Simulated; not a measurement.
# Neighbours in LiNO₃, shell by shell

LiNO₃, trigonal, space group R3̄c (No. 167), a = 4.691 Å and c = 14.953 Å. The picture shows the structure after relaxing cell and atoms with PBEsol.

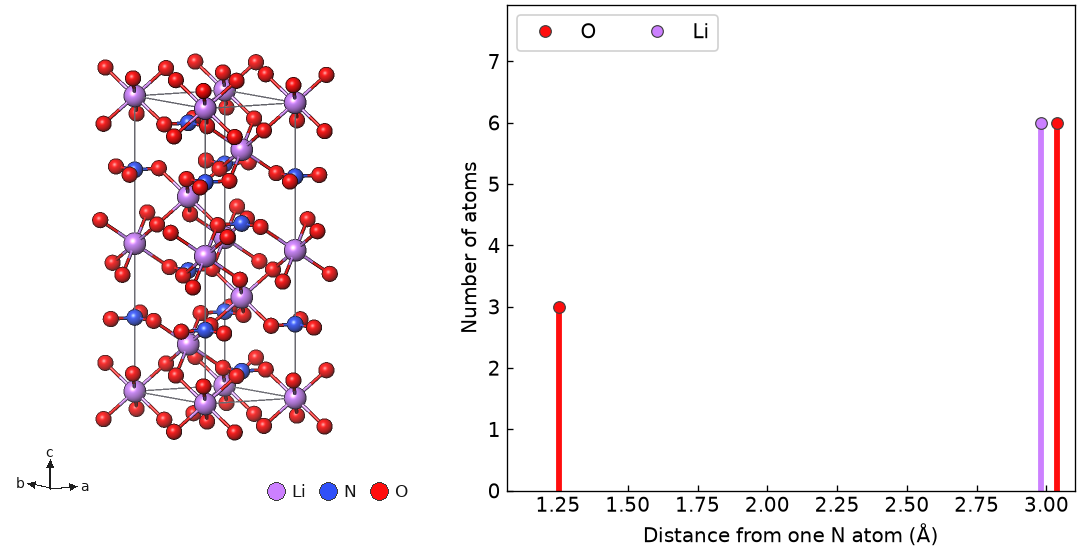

Counting outward from one N, the atoms come in shells: 3 O at 1.25 Å, 6 Li at 2.98 Å and 6 O at 3.04 Å. These are the distances at which a pair distribution function of the crystal peaks.

```
distance (Å)  element  atoms
       1.254        O      3
       2.981       Li      6
       3.039        O      6
```

Cost of the run (cell relaxation, PBEsol, LiNO3, 10 atoms, k-mesh 7×7×7, cutoff 420 eV): 70 s of wall time on 1 thread of Arm Neoverse V1, shared host.
